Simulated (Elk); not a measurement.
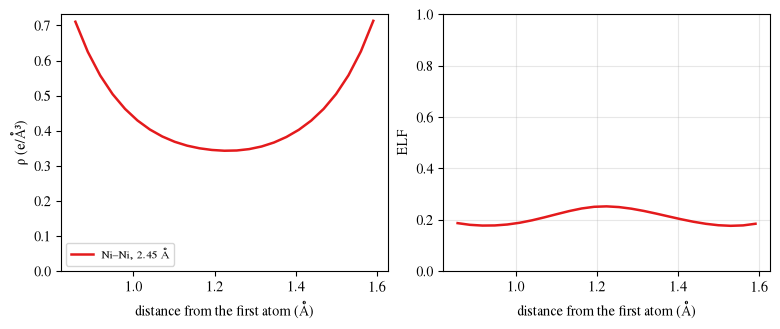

Figure 1: Ni. Total electron density and ELF along straight lines between neighbouring atoms. The curves leave out the atomic cores.

Space group P6₃/mmc; a structure from a database of computed crystals, not necessarily the ambient phase; the SCF solution may not be the lowest one; spin-polarised.

All numbers below come from Kohn-Sham DFT of a periodic cell, PBE, APW+lo converged in Elk 11.2.3 (patched build).

The calculation treats all electrons.

> What can be read from the curves?

Ni–Ni (2.45 Å): the density is about 0.34 e/Å³ at the midpoint; the ELF is about 0.25 at the midpoint: no shared electron pair shows on this line.

Run time: the PBE single point behind this (2 atoms in its input) took 2.6 min (wall time) on 4 threads of Intel Xeon Platinum 8488C (Sapphire Rapids). The host was shared with other jobs, which can slow a run.
